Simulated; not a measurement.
# ZnBr2: single points with varied inputs

How do the results and run time of ZnBr2 respond when the settings are drawn wide?

Program: an electronic-structure code, Gaussian basis. Level of theory: the settings change from run to run. These are calculated values, not measurements.

### Step 1. The molecule

The geometry comes from an earlier relaxation with PBE0-D4 in a triple-zeta def2 set; it is a stationary point.

3 atoms, charge 0, spin multiplicity 1.

Atoms are counted from 1 here; the program's logs count them from 0.

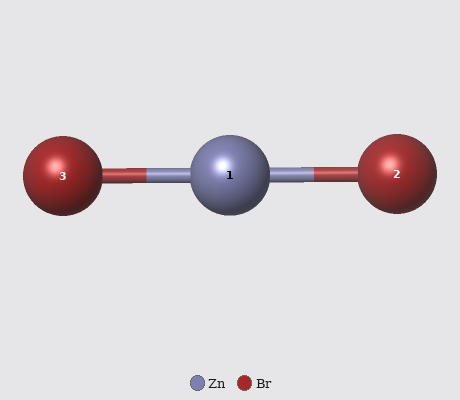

The geometry (zinc blue, bromine red); atoms are numbered from 1 in the order of the file.

### Step 2. revPBE0/def2-TZVPD

This run has density fitting with def2-universal-jkfit, a point charge of 1.00 e beside it, D4 dispersion, the search for lower states set to off.

The input, in.yaml:

```yaml
crystal:
  periodic: [false, false, false]
  atoms:
    - {symbol: Zn, position_ang: [-0.002610, -0.001506, -0.000031]}
    - {symbol: Br, position_ang: [-0.015298, -0.019889, 2.224293]}
    - {symbol: Br, position_ang: [0.017908, 0.021395, -2.224251]}
basis:
  gaussian: {orbitals: def2-TZVPD, fitting: {mean_field: def2-universal-jkfit}, point_charges: [{charge: 1.00, position_ang: [4.292, 0.533, 0.048]}]}
hamiltonian: {xc: {name: revPBE0}, dispersion: d4}
scf: {lower_state_search: off}
```

Started as:

```console
> dft run in.yaml --threads 4 --pin off --events-out ev --progress --plain --max-ram 3916MiB
```

The log of the run:

```text
Functional definition: revPBE0
  name "revPBE0"
  cite "Zhang & Yang, Phys. Rev. Lett. 80, 890 (1998) doi:10.1103/PhysRevLett.80.890"
  cite "Adamo & Barone, J. Chem. Phys. 110, 6158 (1999) doi:10.1063/1.478522"
  cite "Perdew, Burke & Ernzerhof, Phys. Rev. Lett. 77, 3865 (1996) doi:10.1103/PhysRevLett.77.3865"
  parameter a = 0.25
  parameter kappa = 1.245
  parameter beta = 0.06672455060314922
  exchange = (1 - a)*pbe_x(kappa = kappa, mu = beta*pi^2/3) + a*exact_x
  correlation = pbe_c(beta = beta)
these checks for a lower state are left out or cut short: stability, starts, cluster_reference, orbital_swaps, neighbouring_geometries, increment
796 factors; integrals over basis functions are off by at most 2.8e-1 eV
mean field evaluation 1: about -188500.9634 eV, gradient 3.5e1 eV
mean field evaluation 2: about -188498.0001 eV, gradient 7.1e1 eV
mean field evaluation 4: about -188502.6226 eV, gradient 1.4e0 eV
mean field evaluation 8: about -188502.6262 eV, gradient 1.5e-2 eV
mean field -188502.62615427 eV, -6927.3437395003 hartree, gradient 3.8e-6 eV, S^2 0.000000; 0 other end points of the search recorded, 0 dependent functions left out
reference -188502.62621219 eV, -6927.3437416289 hartree; 50, 50 occupied and 115, 115 virtual orbitals, 796 factors
Total energy: -188502.79958930 eV, -6927.3501131200 hartree
Checks for a lower state left out: stability, starts, cluster_reference, orbital_swaps, neighbouring_geometries, increment
```

Run time: 1.2 s. Hardware: 4 threads of Arm Neoverse V1, shared host.

### Step 3. wB97X/6-31G

This run has unrestricted orbitals, coordinates scaled by 1.05.

The input, in.yaml:

```yaml
crystal:
  periodic: [false, false, false]
  atoms:
    - {symbol: Zn, position_ang: [-0.002741, -0.001582, -0.000033]}
    - {symbol: Br, position_ang: [-0.016063, -0.020883, 2.335507]}
    - {symbol: Br, position_ang: [0.018804, 0.022465, -2.335464]}
basis:
  gaussian: {orbitals: 6-31G}
magnetization: {spin_polarized: true, initial_magnetization: 0}
hamiltonian: {xc: {name: wB97X}}
scf: {omitted_lower_state_checks: [starts]}
output: {forces: true}
```

The command is unchanged.

The log of the run, cut to the lines that bear on the results:

```text
Functional definition: wB97X
  name "wB97X"
  cite "Chai & Head-Gordon, J. Chem. Phys. 128, 084106 (2008) doi:10.1063/1.2834918"
  cite "Becke, J. Chem. Phys. 107, 8554 (1997) doi:10.1063/1.475007"
[...]
  # The coefficients of nought are those of the uniform gas.
[...]
      + exact_x_lr(omega)
[...]
      + integral(e_c_pw_opposite_spin*poly(b97_u_opposite, 1, cos1, cos2, cos3, cos4))
[...]
804 factors; integrals over basis functions are off by at most 1.2e-3 eV
162 factors; integrals over basis functions are off by at most 3.1e-5 eV
[...]
mean field -188488.70607857 eV, -6926.8321861536 hartree, gradient 2.3e-5 eV, S^2 0.000000; 0 other end points of the search recorded, 0 dependent functions left out
[...]
reference -188488.70605011 eV, -6926.8321851079 hartree; 50, 50 occupied and 37, 37 virtual orbitals, 804 factors
Total energy: -188488.70605011 eV, -6926.8321851079 hartree
Atom 0 at    -0.002741    -0.001582    -0.000033 Å, force     0.006107     0.003525     0.000079 eV/Å
Atom 1 at    -0.016063    -0.020883     2.335507 Å, force     0.004705     0.007883    -1.039412 eV/Å
Atom 2 at     0.018804     0.022465    -2.335464 Å, force    -0.010812    -0.011408     1.039333 eV/Å
Dipole moment:    -0.003094    -0.001786    -0.000040 e Å
Checks for a lower state left out: starts
```

It took 6 s on 4 threads of Arm Neoverse V1, shared host.

Largest force 1.039 eV/Å, dipole 0.02 D, ⟨S²⟩ 0.000.

### Step 4. HSE06/def2-TZVP

Options: D3(BJ) with three-body dispersion.

The input, in.yaml:

```yaml
crystal:
  periodic: [false, false, false]
  atoms:
    - {symbol: Zn, position_ang: [-0.002610, -0.001506, -0.000031]}
    - {symbol: Br, position_ang: [-0.015298, -0.019889, 2.224293]}
    - {symbol: Br, position_ang: [0.017908, 0.021395, -2.224251]}
basis:
  gaussian: {orbitals: def2-TZVP}
hamiltonian: {xc: {name: HSE06}, dispersion: d3bjatm}
scf: {omitted_lower_state_checks: [starts]}
```

The command is unchanged.

The log of the run, cut to the lines that bear on the results:

```text
Functional definition: HSE06
  name "HSE06"
  cite "Heyd, Scuseria & Ernzerhof, J. Chem. Phys. 118, 8207 (2003) doi:10.1063/1.1564060"
  cite "Krukau, Vydrov, Izmaylov & Scuseria, J. Chem. Phys. 125, 224106 (2006) doi:10.1063/1.2404663"
  cite "Heyd & Scuseria, J. Chem. Phys. 120, 7274 (2004) doi:10.1063/1.1668634"
  cite "Ernzerhof & Perdew, J. Chem. Phys. 109, 3313 (1998) doi:10.1063/1.476928"
  cite "Perdew, Burke & Ernzerhof, Phys. Rev. Lett. 77, 3865 (1996) doi:10.1103/PhysRevLett.77.3865"
  parent pbe
[...]
  # The whole range is PBE's own exchange, as in plane waves. The composition of these papers is wPBEh.
[...]
1061 factors; integrals over basis functions are off by at most 1.0e-3 eV
56 factors; integrals over basis functions are off by at most 9.6e-6 eV
[...]
mean field -188493.08131607 eV, -6926.9929731663 hartree, gradient 1.5e-5 eV, S^2 0.000000; 0 other end points of the search recorded, 0 dependent functions left out
reference -188493.08135028 eV, -6926.9929744234 hartree; 50, 50 occupied and 94, 94 virtual orbitals, 1061 factors
Total energy: -188493.15172014 eV, -6926.9955604680 hartree
Checks for a lower state left out: starts
```

Run time: 2.2 s. Hardware: 4 threads of Arm Neoverse V1, shared host.

### Step 5. r2SCAN/6-31G

Options: the search for lower states set to full.

Edit in.yaml of step 4 so:

```diff
@@ -7,4 +7,5 @@
 basis:
-  gaussian: {orbitals: def2-TZVP}
-hamiltonian: {xc: {name: HSE06}, dispersion: d3bjatm}
-scf: {omitted_lower_state_checks: [starts]}
+  gaussian: {orbitals: 6-31G}
+hamiltonian: {xc: {name: r2SCAN}}
+scf: {lower_state_search: full}
+output: {forces: true}
```

The command is unchanged.

The log of the run, cut to the lines that bear on the results:

```text
Functional definition: r2SCAN
  name "r2SCAN"
  cite "Furness, Kaplan, Ning, Perdew & Sun, J. Phys. Chem. Lett. 11, 8208 (2020) doi:10.1021/acs.jpclett.0c02405"
  cite "Furness, Kaplan, Ning, Perdew & Sun, J. Phys. Chem. Lett. 11, 9248 (2020) doi:10.1021/acs.jpclett.0c03077"
  parent r2scan
[...]
1033 factors; their error is unknown
[...]
mean field -188484.13765301 eV, -6926.6642996111 hartree, gradient 5.2e-5 eV, S^2 0.000000; 2 other end points of the search recorded, 0 dependent functions left out
[...]
reference -188484.13766294 eV, -6926.6642999757 hartree; 50, 50 occupied and 37, 37 virtual orbitals, 1033 factors
Total energy: -188484.13766294 eV, -6926.6642999757 hartree
Atom 0 at    -0.002610    -0.001506    -0.000031 Å, force     0.002015     0.001162     0.000026 eV/Å
Atom 1 at    -0.015298    -0.019889     2.224293 Å, force    -0.003222    -0.003335     0.296720 eV/Å
Atom 2 at     0.017908     0.021395    -2.224251 Å, force     0.001208     0.002173    -0.296746 eV/Å
Dipole moment:    -0.002563    -0.001479    -0.000033 e Å
```

Wall time 2.9 s (4 threads of Arm Neoverse V1, shared host).

Largest force 0.297 eV/Å, dipole 0.01 D.

### Step 6. The runs in one table

```csv
level,charge,multiplicity,geometry,functions,energy (eV),time
revPBE0/def2-TZVPD,0,1,"relaxed, point charge",165,-188502.800,1.2 s
wB97X/6-31G,0,1,scaled,87,-188488.706,6 s
HSE06/def2-TZVP,0,1,relaxed,144,-188493.152,2.2 s
r2SCAN/6-31G,0,1,relaxed,87,-188484.138,2.9 s
```

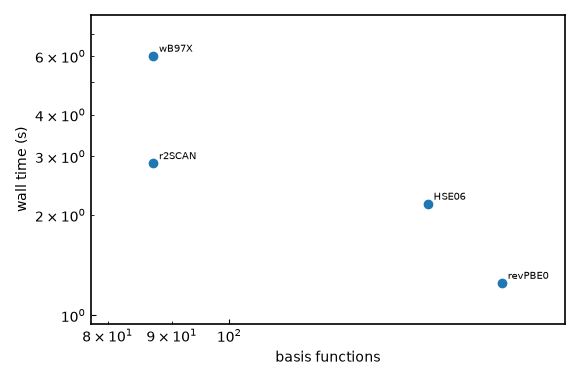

Wall time against the number of basis functions (shared host).

### Step 7. What came out

| quantity | value |
| --- | --- |
| runs | 4 |
| quickest | revPBE0/def2-TZVPD, 1.2 s |
| slowest | wB97X/6-31G, 6 s |
| spread of total energies, same state and geometry | 9.0 eV |

**Reading.** wB97X/6-31G took 5 times as long as revPBE0/def2-TZVPD. The jobs differ in tasks and options as well as level. Total energies at one charge and spin differ by 9 eV between levels, so only differences within one level mean anything. At the PBE0-D4/def2-TZVP geometry and in the same state, the sound runs without point charges leave forces up to 0.30 eV/Å (r2SCAN/6-31G), against 1.0 eV/Å where the atoms were moved.
